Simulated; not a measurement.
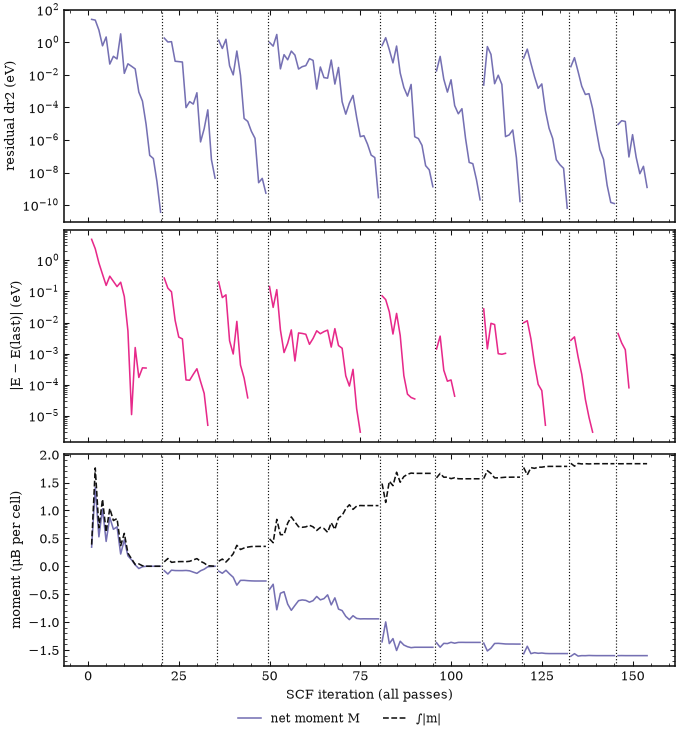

The plot shows the SCF iterations of a calculation: density residual dr2, distance of the Harris–Foulkes energy from its last value in each pass, magnetic moments. Each stretch between dotted lines is the SCF of one geometry step of a relaxation. Energy differences below 3 × 10⁻⁶ eV aren't drawn. dr2 is the charge part; the magnetisation has a residual of its own. Passes 7 and 10 re-solve the same geometry on a plane-wave basis chosen afresh for the new cell.

The run: Al3NiW (Pm-3m, 5 atoms in the cell), by the program, DFT PBE, scalar-relativistic, plane waves, PAW; cutoff 420 eV, 4×4×4 k-mesh, Gaussian smearing of 0.1 eV, collinear spins.

How did this run end?

It converged, after 154 iterations in all. There are 10 passes, of 20, 15, 14, 31, 15, 13, 11, 13, 13 and 9 iterations. In pass 4 (steps counted along the axis), the residual falls unevenly and jumps up by a factor of two or more 9 times on the way down, most sharply at step 64 (by a factor of about 25). The program keeps the magnetisation out of the quasi-Newton mixer until iteration 7 and then restarts the mixer with it. The state reached needn't be the lowest one. The relaxation met its thresholds.

What happens to the magnetisation?

The net moment goes from 0.3 to −1.6 μB per cell, with excursions between −1.6 and 1.4 on the way. ∫|m| ends at 1.8 μB.

Cost: the PBE cell relaxation behind this (5 atoms in its input) took 79 s of wall time on one thread of Arm Neoverse N1, with a peak memory of 0.41 GiB. Launch command: `dft run input.yaml --threads 1 --pin off --max-ram 2560MiB --backend cpu --events-out ev --progress --plain --runs-dir out`. The host was shared, and the program was a development build.
